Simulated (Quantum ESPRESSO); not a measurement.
# Lattice vibrations of CaS along high-symmetry lines

Oldhamite (CaS, space group Fm3̄m, No. 225), with a = 5.562 Å. The phonons were computed with LDA in Quantum ESPRESSO by density-functional perturbation theory on 4 × 4 × 4 wavevectors (a plane-wave cutoff of 980 eV and 8 × 8 × 8 k-points), at the computed lattice constants. The density of states beside it is slightly smoothed.

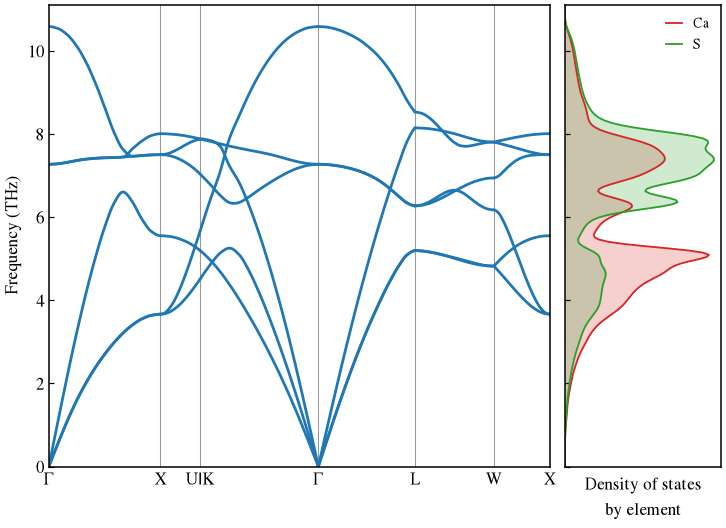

## Read from the plot

1. What is the highest frequency on the path, in THz and in meV?
2. How many atoms does the primitive cell hold, judging by the number of branches?
3. Which of the acoustic branches coincide along a line from Γ?
4. What do the slopes of the acoustic branches at Γ tell?

## Answers

1. 10.59 THz, which is 43.8 meV.
2. Two: there are 6 branches, three for each atom.
3. Along Γ–X, for example, the two lowest branches coincide: they are the transverse acoustic pair, which reaches 3.67 THz at X.
4. The slopes of the acoustic branches next to Γ give speeds of sound towards X of 3.8 km/s for the two transverse waves and 7.4 km/s for the longitudinal one.

Wall times in the study that this comes from, which may hold more runs than are used here (LDA, CaS, 2 atoms, k-mesh 8×8×8, cutoff 72 Ry), on shared hosts:

| program | run | q-mesh | hardware | wall time |
| --- | --- | --- | --- | --- |
| Quantum ESPRESSO's pw.x | SCF | – | 4 MPI ranks of Arm Neoverse V2 | 7.9 s |
| Quantum ESPRESSO's ph.x | phonons by linear response | 4×4×4 | 4 MPI ranks of Arm Neoverse V2 | 46 min |
| Quantum ESPRESSO's matdyn.x | phonon dispersion | 4×4×4 | 1 thread of Arm Neoverse V2 | 0.47 s |

Each time is that of one step. Some steps read the files of earlier runs, which need not all be listed here.

[This study's Quantum ESPRESSO runs used version 7.5.]
